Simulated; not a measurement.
# The interstitial Li_i (void) in SiO2 (P3_121) at charge +1

Wanted: the geometry of Li_i (void) at charge +1 in SiO2 (P3_121), and the states that it brings. We take a cell of 72 host atoms with 1 Li put in.

Calculated with an electronic-structure code; plane-wave PAW DFT, r2SCAN; relaxation and single points of a defect supercell at fixed charge in a uniform background.

**1. Starting point**

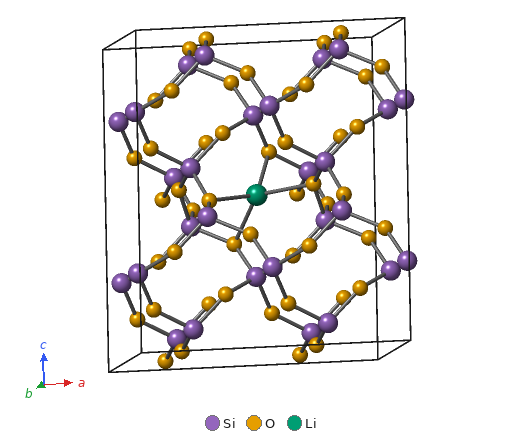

Start, viewed slightly off an axis; silicon purple, oxygen orange, lithium teal. Some periodic images of atoms are drawn too.

The cell holds 73 atoms: 24 Si, 48 O and 1 Li. Its edges and angles: a = 9.842 Å, b = 9.842 Å, c = 10.833 Å, α = 90.0°, β = 90.0°, γ = 120.0°. It derives from SiO2 (space group P3_121). Nearest the centre at fractional (1.000, 0.173, 0.083): Li73 at 0.00 Å, O54 at 2.26 Å, O6 at 2.26 Å, O59 at 2.27 Å, O7 at 2.27 Å, O13 at 2.39 Å, O44 at 2.39 Å, Si1 at 2.47 Å. The cell carries charge +1.

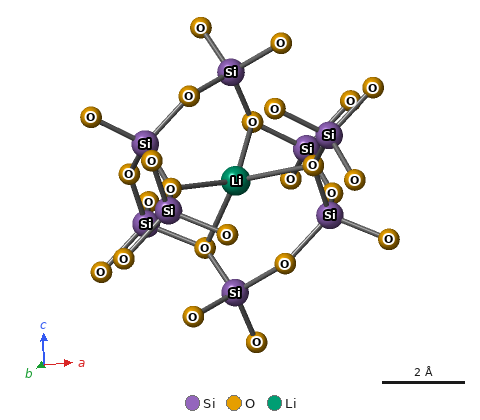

The atoms within 5 Å of the centre.

Known beforehand: the electronic dielectric constant, (2.49, 2.49, 2.52), and the static one, (4.64, 4.64, 4.86), computed on the host (DFPT, PBEsol, on the r2SCAN cell), and a cell off the functional's own equilibrium shifts the ionic part.

The cell's shortest repeat is 9.8 Å.

**2. Relaxation, r2SCAN**

Random displacements of about 0.05 Å break the site symmetry at the start, so that the relaxation can reach a distorted minimum if there is one. Forces are taken at one point at (¼, ¼, ¼). The cell holds 1 electron fewer than the neutral one, with a uniform background that keeps it neutral on the whole.

qp1.relax/input.yaml reads:

```yaml
crystal:
  lattice:
    - [9.84220413, 0.0, 0.0]
    - [-4.92110207, 8.52359881, 0.0]
    - [0.0, 0.0, 10.83306953]
  atoms:
    - { symbol: Si, position: [0.26551436, 0.26551436, 0.0] }
    - { symbol: Si, position: [0.0, 0.23448564, 0.33333333] }
    - { symbol: Si, position: [0.23448564, 0.0, 0.16666667] }
    - { symbol: O, position: [0.13451903, 0.2066065, 0.39229212] }
    - { symbol: O, position: [0.2933935, 0.42791253, 0.05895878] }
    - { symbol: O, position: [0.07208747, 0.36548097, 0.22562545] }
    - { symbol: O, position: [0.2066065, 0.13451903, 0.10770788] }
    - { symbol: O, position: [0.36548097, 0.07208747, 0.27437455] }
    - { symbol: O, position: [0.42791253, 0.2933935, 0.44104122] }
    - { symbol: Si, position: [0.26551436, 0.26551436, 0.5] }
    - { symbol: Si, position: [0.0, 0.23448564, 0.83333333] }
    - { symbol: Si, position: [0.23448564, 0.0, 0.66666667] }
    - { symbol: O, position: [0.13451903, 0.2066065, 0.89229212] }
    - { symbol: O, position: [0.2933935, 0.42791253, 0.55895878] }
    - { symbol: O, position: [0.07208747, 0.36548097, 0.72562545] }
    - { symbol: O, position: [0.2066065, 0.13451903, 0.60770788] }
    - { symbol: O, position: [0.36548097, 0.07208747, 0.77437455] }
    - { symbol: O, position: [0.42791253, 0.2933935, 0.94104122] }
    - { symbol: Si, position: [0.26551436, 0.76551436, 0.0] }
    - { symbol: Si, position: [0.0, 0.73448564, 0.33333333] }
    - { symbol: Si, position: [0.23448564, 0.5, 0.16666667] }
    - { symbol: O, position: [0.13451903, 0.7066065, 0.39229212] }
    - { symbol: O, position: [0.2933935, 0.92791253, 0.05895878] }
    - { symbol: O, position: [0.07208747, 0.86548097, 0.22562545] }
    - { symbol: O, position: [0.2066065, 0.63451903, 0.10770788] }
    - { symbol: O, position: [0.36548097, 0.57208747, 0.27437455] }
    - { symbol: O, position: [0.42791253, 0.7933935, 0.44104122] }
    - { symbol: Si, position: [0.26551436, 0.76551436, 0.5] }
    - { symbol: Si, position: [0.0, 0.73448564, 0.83333333] }
    - { symbol: Si, position: [0.23448564, 0.5, 0.66666667] }
    - { symbol: O, position: [0.13451903, 0.7066065, 0.89229212] }
    - { symbol: O, position: [0.2933935, 0.92791253, 0.55895878] }
    - { symbol: O, position: [0.07208747, 0.86548097, 0.72562545] }
    - { symbol: O, position: [0.2066065, 0.63451903, 0.60770788] }
    - { symbol: O, position: [0.36548097, 0.57208747, 0.77437455] }
    - { symbol: O, position: [0.42791253, 0.7933935, 0.94104122] }
    - { symbol: Si, position: [0.76551436, 0.26551436, 0.0] }
    - { symbol: Si, position: [0.5, 0.23448564, 0.33333333] }
    - { symbol: Si, position: [0.73448564, 0.0, 0.16666667] }
    - { symbol: O, position: [0.63451903, 0.2066065, 0.39229212] }
    - { symbol: O, position: [0.7933935, 0.42791253, 0.05895878] }
    - { symbol: O, position: [0.57208747, 0.36548097, 0.22562545] }
    - { symbol: O, position: [0.7066065, 0.13451903, 0.10770788] }
    - { symbol: O, position: [0.86548097, 0.07208747, 0.27437455] }
    - { symbol: O, position: [0.92791253, 0.2933935, 0.44104122] }
    - { symbol: Si, position: [0.76551436, 0.26551436, 0.5] }
    - { symbol: Si, position: [0.5, 0.23448564, 0.83333333] }
    - { symbol: Si, position: [0.73448564, 0.0, 0.66666667] }
    - { symbol: O, position: [0.63451903, 0.2066065, 0.89229212] }
    - { symbol: O, position: [0.7933935, 0.42791253, 0.55895878] }
    - { symbol: O, position: [0.57208747, 0.36548097, 0.72562545] }
    - { symbol: O, position: [0.7066065, 0.13451903, 0.60770788] }
    - { symbol: O, position: [0.86548097, 0.07208747, 0.77437455] }
    - { symbol: O, position: [0.92791253, 0.2933935, 0.94104122] }
    - { symbol: Si, position: [0.76551436, 0.76551436, 0.0] }
    - { symbol: Si, position: [0.5, 0.73448564, 0.33333333] }
    - { symbol: Si, position: [0.73448564, 0.5, 0.16666667] }
    - { symbol: O, position: [0.63451903, 0.7066065, 0.39229212] }
    - { symbol: O, position: [0.7933935, 0.92791253, 0.05895878] }
    - { symbol: O, position: [0.57208747, 0.86548097, 0.22562545] }
    - { symbol: O, position: [0.7066065, 0.63451903, 0.10770788] }
    - { symbol: O, position: [0.86548097, 0.57208747, 0.27437455] }
    - { symbol: O, position: [0.92791253, 0.7933935, 0.44104122] }
    - { symbol: Si, position: [0.76551436, 0.76551436, 0.5] }
    - { symbol: Si, position: [0.5, 0.73448564, 0.83333333] }
    - { symbol: Si, position: [0.73448564, 0.5, 0.66666667] }
    - { symbol: O, position: [0.63451903, 0.7066065, 0.89229212] }
    - { symbol: O, position: [0.7933935, 0.92791253, 0.55895878] }
    - { symbol: O, position: [0.57208747, 0.86548097, 0.72562545] }
    - { symbol: O, position: [0.7066065, 0.63451903, 0.60770788] }
    - { symbol: O, position: [0.86548097, 0.57208747, 0.77437455] }
    - { symbol: O, position: [0.92791253, 0.7933935, 0.94104122] }
    - { symbol: Li, position: [1.0, 0.173454, 0.083333] }
  host:
    repeats: [2, 2, 2]
    atoms:
      - { symbol: Si, position: [0.53102872, 0.53102872, 0.0] }
      - { symbol: Si, position: [0.0, 0.46897128, 0.66666667] }
      # ... 7 more atoms of the perfect host
total_charge: 1
basis:
  ecutwfc: 500
  xc_grid: 2
hamiltonian:
  xc: r2scan
  pseudopotentials: { kind: paw, paw: { folder: soft_1 } }
kpoints:
  mp_grid: { grid: [1, 1, 1], shift: [0.25, 0.25, 0.25] }
scf:
  occupations: { method: fixed }
  max_iter: 100
output:
  forces: true
  charged_corrections:
    epsilon: [2.49, 2.49, 2.52]
    static_epsilon: [4.64, 4.64, 4.86]
    defect_position: [1.0, 0.173454, 0.083333]
relax:
  f_tol: 0.02
  max_steps: 80
  random_displacement: { amplitude: 0.05, seed: 9739 }
checkpoint:
  write: "../qp1.relax.run"
  compress: false
  write_wavefunctions: true
  write_every: 100000
```

Run with:

```sh
$ dft run input.yaml --threads 4 --pin off --max-ram 7536MiB --backend cpu --events-out ev --progress --plain --runs-dir out
```

Numbers of over 12 decimals in the logs are rounded to 6 here.

The program printed:

```text
[... repeated set-up lines and file paths are left out, and long positions are rounded to six places ...]
Engine: dft, x86_64-unknown-linux-gnu
Pseudopotentials: kind: paw
Pseudopotential: Si, paw, valence charge 4, recommended cutoff 500 eV (meta_gga), soft_1/Si.paw
Pseudopotential: O, paw, valence charge 6, recommended cutoff 500 eV (meta_gga), soft_1/O.paw
Pseudopotential: Li, paw, valence charge 3, recommended cutoff 500 eV (meta_gga), soft_1/Li.paw
Functional definition: r2SCAN
  parameter k0 = 0.174
  parameter k1 = 0.065
  parameter a1 = 4.9479
  exchange = r2scan_x(k0 = k0, k1 = k1, a1 = a1)
  correlation = r2scan_c
Crystal: 73 atoms, lattice volume = 908.797 Å³
Basis set: ecut = 500 eV, 23025 PW (Γ), exchange–correlation on 144×144×160 points (8 copies of the dense FFT grid, shifted against one another)
Bands: 266, of which v1, the nominal top of the filled ones, is band 193 counted from 1 (192 counted from 0)
Symmetry: 1 space group operations
k-points: 1
Non-local potential: Si, projectors of the file, l = 0: 2, l = 1: 2, l = 2: 1
Non-local potential: O, projectors of the file, l = 0: 2, l = 1: 2, l = 2: 1
Non-local potential: Li, projectors of the file, l = 0: 3, l = 1: 2, l = 2: 1
PAW form: soft (Blöchl's): semilocal exchange-correlation on the pseudo side does not see the compensation charge
PAW frozen core: Si, regenerated for the run's functional (the file was generated under x = pbe(κ = 0.804, μ = 0.219515), c = pbe(β = 0.066725))
PAW frozen core: O, regenerated for the run's functional (the file was generated under x = pbe(κ = 0.804, μ = 0.219515), c = pbe(β = 0.066725))
PAW one-centre angular grid: Si, 302 points (default); XC on 160 Gauss nodes
PAW one-centre angular grid: O, 302 points (default); XC on 160 Gauss nodes
PAW one-centre angular grid: Li, 302 points (default); XC on 295 of its mesh's 2161 points in the sphere
Initial density: superposition of atomic densities (chi_scale 0.1, normalization cell, long waves kept (reshape's long-wave potential 0.24 eV rms))
Initial wavefunctions: pseudopotential atomic-orbital guess
Functional: x = r2scan, c = r2scan; τ floored in thin density (d = 2e-4 eV/Å³)
SCF iter   1: F=—  HF=-42963.043194 eV  |F-HF|=—  |Δ(HF+E_count)|=         —  Δρ=1.35e-1  dr2=1.51e2  dr2_τ=1.69e1  ethr=3.10e-3  ⟨swp⟩=6.0  Hψ=869  notcnv=0  defer=71
preconditioner: auto → Resta (q_TF=auto, 2.365 Å⁻¹)  ε∞=2.6  [insulator: Δε(μ)=7.873 eV  Ē_g=19.309 eV  n_scr=212 (ndim 8)  ℏωp=24.1 eV  f_vac=0.003  ε∞_Penn≈2.6]
SCF iter   2: F=—  HF=-42927.019437 eV  |F-HF|=—  |Δ(HF+E_count)|=    3.60e1  Δρ=4.45e-2  dr2=9.02e0  dr2_τ=3.07e0  ethr=3.10e-3  ⟨swp⟩=3.0  Hψ=618  notcnv=0  defer=69
SCF iter   3: F=—  HF=-42930.078673 eV  |F-HF|=—  |Δ(HF+E_count)|=    3.06e0  Δρ=2.22e-2  dr2=2.42e0  dr2_τ=1.74e-1  ethr=2.34e-3  ⟨swp⟩=3.0  Hψ=202  notcnv=0  defer=71
SCF iter   4: F=—  HF=-42930.556001 eV  |F-HF|=—  |Δ(HF+E_count)|=   4.77e-1  Δρ=2.33e-3  dr2=3.33e-2  dr2_τ=5.02e-3  ethr=6.27e-4  ⟨swp⟩=5.0  Hψ=394  notcnv=0  defer=71
SCF iter   5: F=—  HF=-42930.563829 eV  |F-HF|=—  |Δ(HF+E_count)|=   7.83e-3  Δρ=1.20e-3  dr2=8.80e-3  dr2_τ=1.27e-3  ethr=8.63e-6  ⟨swp⟩=3.0  Hψ=469  notcnv=0  defer=71
SCF iter   6: F=—  HF=-42930.565391 eV  |F-HF|=—  |Δ(HF+E_count)|=   1.56e-3  Δρ=4.07e-4  dr2=1.15e-3  dr2_τ=7.58e-5  ethr=2.28e-6  ⟨swp⟩=2.0  Hψ=365  notcnv=0  defer=71
SCF iter   7: F=—  HF=-42930.565783 eV  |F-HF|=—  |Δ(HF+E_count)|=   3.93e-4  Δρ=1.41e-4  dr2=1.40e-4  dr2_τ=8.69e-6  ethr=2.98e-7  ⟨swp⟩=2.0  Hψ=338  notcnv=0  defer=71
SCF iter   8: F=—  HF=-42930.565811 eV  |F-HF|=—  |Δ(HF+E_count)|=   2.74e-5  Δρ=4.17e-5  dr2=1.25e-5  dr2_τ=1.12e-6  ethr=3.63e-8  ⟨swp⟩=2.0  Hψ=374  notcnv=0  defer=71
SCF iter   9: F=-42930.565811 eV  HF=-42930.565811 eV  |F-HF|=4.58e-8  |Δ(HF+E_count)|=   2.92e-7  Δρ=5.75e-6  dr2=2.90e-7  dr2_τ=4.14e-8  ethr=2.59e-9  ⟨swp⟩=4.0  Hψ=799  notcnv=0
SCF 1 converged in 9 iterations: F = -42930.565811 eV  dr2 = 2.90e-7
  greatest PAW one-centre occupation: 0.999 electrons in one spin orbital (limit 2), on the Li atom at site 72 (counted from 0), in its partial waves of l = 0
relax step   1: F+E_penalty+E_count = -42930.56581103 eV  Δ(F+E_penalty+E_count) = +0.000e0 eV  max|allowed force component| = 4.754e0 eV/Å  Δτ_max = 0.0000 Å  (9 SCF iters, dr2 threshold 1.00e-5 eV, accepted)
[...]
relax step   2: F+E_penalty+E_count = -42932.77809545 eV  Δ(F+E_penalty+E_count) = -2.212e0 eV  max|allowed force component| = 3.116e0 eV/Å  Δτ_max = 0.0645 Å  (6 SCF iters, dr2 threshold 1.00e-4 eV, accepted)
relax step   3: F+E_penalty+E_count = -42934.38487204 eV  Δ(F+E_penalty+E_count) = -1.607e0 eV  max|allowed force component| = 5.365e-1 eV/Å  Δτ_max = 0.2000 Å  (6 SCF iters, dr2 threshold 1.00e-4 eV, accepted)
relax step   4: F+E_penalty+E_count = -42934.51083287 eV  Δ(F+E_penalty+E_count) = -1.260e-1 eV  max|allowed force component| = 2.602e-1 eV/Å  Δτ_max = 0.1771 Å  (6 SCF iters, dr2 threshold 1.80e-5 eV, accepted)
relax step   5: F+E_penalty+E_count = -42934.55970447 eV  Δ(F+E_penalty+E_count) = -4.887e-2 eV  max|allowed force component| = 1.306e-1 eV/Å  Δτ_max = 0.0659 Å  (7 SCF iters, dr2 threshold 4.23e-6 eV, accepted)
[...]
relax step  12: F+E_penalty+E_count = -42934.74191537 eV  Δ(F+E_penalty+E_count) = -3.836e-2 eV  max|allowed force component| = 1.548e-1 eV/Å  Δτ_max = 0.1949 Å  (6 SCF iters, dr2 threshold 9.35e-6 eV, accepted)
relax step  13: F+E_penalty+E_count = -42934.77589776 eV  Δ(F+E_penalty+E_count) = -3.398e-2 eV  max|allowed force component| = 1.531e-1 eV/Å  Δτ_max = 0.1932 Å  (6 SCF iters, dr2 threshold 1.22e-5 eV, accepted)
relax step  14: F+E_penalty+E_count = -42934.82641654 eV  Δ(F+E_penalty+E_count) = -5.052e-2 eV  max|allowed force component| = 1.114e-1 eV/Å  Δτ_max = 0.2000 Å  (6 SCF iters, dr2 threshold 2.30e-5 eV, accepted)
relax step  15: F+E_penalty+E_count = -42934.86948905 eV  Δ(F+E_penalty+E_count) = -4.307e-2 eV  max|allowed force component| = 9.957e-2 eV/Å  Δτ_max = 0.1952 Å  (6 SCF iters, dr2 threshold 6.57e-6 eV, accepted)
relax step  16: F+E_penalty+E_count = -42934.90715633 eV  Δ(F+E_penalty+E_count) = -3.767e-2 eV  max|allowed force component| = 4.452e-2 eV/Å  Δτ_max = 0.1534 Å  (7 SCF iters, dr2 threshold 5.25e-6 eV, accepted)
relax step  17: F+E_penalty+E_count = -42934.91030161 eV  Δ(F+E_penalty+E_count) = -3.145e-3 eV  max|allowed force component| = 2.353e-2 eV/Å  Δτ_max = 0.0567 Å  (8 SCF iters, accepted)
[...]
relax step  18: F+E_penalty+E_count = -42934.91057783 eV  Δ(F+E_penalty+E_count) = -2.762e-4 eV  max|allowed force component| = 1.949e-2 eV/Å  Δτ_max = 0.0123 Å  (7 SCF iters, accepted)
NSCF: frozen V_eff on 1 k-points
the band table was solved once a step of the walk had ended and its energy, with any forces and stress, was formed, with the checks that follow a solve (1456 applications of the Hamiltonian). They found nothing against the state; [...]
iter 1 solved again at ethr=8.76e-12 eV; its pass at ethr=3.10e-3 eV (dr2=3.38e-8 eV) is discarded
SCF iter   1: F=—  HF=-42934.910578 eV  |F-HF|=—  |Δ(HF+E_count)|=         —  Δρ=2.16e-6  dr2=3.35e-8  dr2_τ=2.63e-9  ethr=8.76e-12  ⟨swp⟩=1.0  Hψ=738  notcnv=0
SCF iter   2: F=-42934.910578 eV  HF=-42934.910578 eV  |F-HF|=1.98e-9  |Δ(HF+E_count)|=   7.70e-9  Δρ=8.34e-7  dr2=5.73e-9  dr2_τ=4.25e-10  ethr=8.69e-12  ⟨swp⟩=3.0  Hψ=655  notcnv=0
SCF 19 converged in 2 iterations: F = -42934.910578 eV  dr2 = 5.73e-9
NSCF: frozen V_eff on 1 k-points
the band table was solved once a step of the walk had ended and its energy, with any forces and stress, was formed, with the checks that follow a solve (938 applications of the Hamiltonian). They found nothing against the state; [...]
SCF converged after 2 iterations
Free energy (F): -42934.910578 eV
Harris-Foulkes:  -42934.910578 eV  (|F-HF|=1.98e-9)
Internal energy: -42934.910578 eV  (E = F + TS)
E sigma→0 (E₀):  -42934.910578 eV
Fermi energy:    2.096804 eV
--- Per-component energies (eV) ---
  E_band       = -2000.859825
  E_kinetic    = 9409.449934
  E_local      = -23482.348270  (includes V_loc(G=0)·N_el)
  E_nonlocal   = 2969.307788
  E_hartree    = 8615.309189
  E_xc         = -4723.896410
  E_vxc        = -6226.326958  (∫ρ·V_xc dr)
  E_paw        = -20428.908960  (= ΣΔE_a)
  E_vpaw       = -2290.878897  (= ΣTr[D̂ρ^β])
  E_aug_tail   = 0.013804  (compensation charges beyond the density's cutoff)
  E_vtau       = 389.304366  (kinetic-family band-sum trace: ∫τ·v_τ [+ j·A + Jᵃ·Aᵃ] dr)
  E_ewald      = -15290.470085
  E_core_change = -3.367568  (= ΣΔE_core)
  E_smearing   = -0.000000  (= −TS)
  E_closure    = -0.000000  (closes the sum)
  E_deformation_potential = 12.030443  (in the stress; not in F)
  Σ components = -42934.910578   (vs F -42934.910578, Δ=0.00e0)
--- Forces (eV/Å), atoms counted from 1 ---
  atom   1  Si     0.00291547     0.00881078    -0.00412680
  atom   2  Si     0.00156692     0.00713021     0.01679501
  [... 2 atoms left out ...]
  atom   5  O      0.00032254    -0.00034812    -0.00071946
  atom   6  O     -0.00060620     0.00192316    -0.00541699
  atom   7  O     -0.00050096    -0.00471679    -0.00127495
  [... 5 atoms left out ...]
  atom  13  O     -0.00430189    -0.00361125     0.00144883
  [... 25 atoms left out ...]
  atom  39  Si     0.00246827     0.00687350     0.01634890
  [... 4 atoms left out ...]
  atom  44  O     -0.00758119    -0.00885798    -0.01165756
  [... 9 atoms left out ...]
  atom  54  O     -0.00580061     0.00008347     0.00608752
  [... 4 atoms left out ...]
  atom  59  O     -0.00076645    -0.00700464    -0.00205759
  [... 13 atoms left out ...]
  atom  73  Li     0.00107973    -0.00072012    -0.00193693
  max |Σ_I F_I| component: 2.25e-3 eV/Å
--- Charged-cell corrections in eV (Makov–Payne, q = +1.000 e, ε = [4.640, 4.640, 4.860]) ---
  F (periodic)     = -42934.910578  (uncorrected; the corrections below are reported, never added to it)
  E_corr1          = +0.447975  (monopole, q²α_M/2ε̄L, of the cell on which ε is isotropic)
  F Makov-Payne    = -42934.462603  (F + E_corr1; no measured alignment; for a localised charge, not one spread in a band: unchecked)
  no potential alignment in this run, which stands beside a crystal: run the host's input off dft write-host-input, and read the two finished runs by dft place-levels (neither reads a slab, a wire or a sheet, whose cell leaves a vacuum)
--- Band table (eV) ---
  k-point 0: bands = ["-41.9465", "-18.2378", "-18.1665", "-17.9410", [... 258 left out ...] "15.0213", "15.0659", "15.1102", "15.1513"]
--- Relaxed structure (18 steps of the walk, 18 accepted, 0 SCFs on fresh bases) ---
  F+E_penalty+E_count = -42934.91057783 eV   max|allowed force component| = 1.949e-2 eV/Å
  atoms:
    - { symbol: Si, position: [0.274737, 0.276873, 0.001010] }
    - { symbol: Si, position: [0.000420, 0.233740, 0.333759] }
    [... 2 atoms left out ...]
    - { symbol: O, position: [0.301053, 0.434295, 0.064581] }
    - { symbol: O, position: [0.071796, 0.363036, 0.224442] }
    - { symbol: O, position: [0.205219, 0.130454, 0.099907] }
    [... 5 atoms left out ...]
    - { symbol: O, position: [0.127926, 0.206855, 0.902448] }
    [... 25 atoms left out ...]
    - { symbol: Si, position: [0.732523, -0.001072, 0.167732] }
    [... 4 atoms left out ...]
    - { symbol: O, position: [0.865973, 0.071513, 0.273006] }
    [... 9 atoms left out ...]
    - { symbol: O, position: [0.927592, 0.299653, 0.940222] }
    [... 4 atoms left out ...]
    - { symbol: O, position: [0.796193, 0.925112, 0.060288] }
    [... 13 atoms left out ...]
    - { symbol: Li, position: [1.011446, 0.013638, 0.001599] }
```

Run time: 2.4 min. Hardware: 4 threads of Intel Xeon 6975P-C (Granite Rapids), shared host; peak memory 2.2 GiB.

[end of part 1 of 2]

[Logs are printed without paths, hosts, clocks, repeated set-up lines and the standing remarks that a program may print on its own settings, such as how far it seeks lower states.]

[Hosts, paths, dates, database ids (printed as entryN), source tags and the programs' standing remarks are cut or masked in the printed files.]

[A defect's name tells the site on which it was built; relaxed atoms can leave that site.]

[For some hosts the program warned that the k-mesh of the response run may be too coarse for force constants and the static dielectric constant; such warnings are not shown here.]
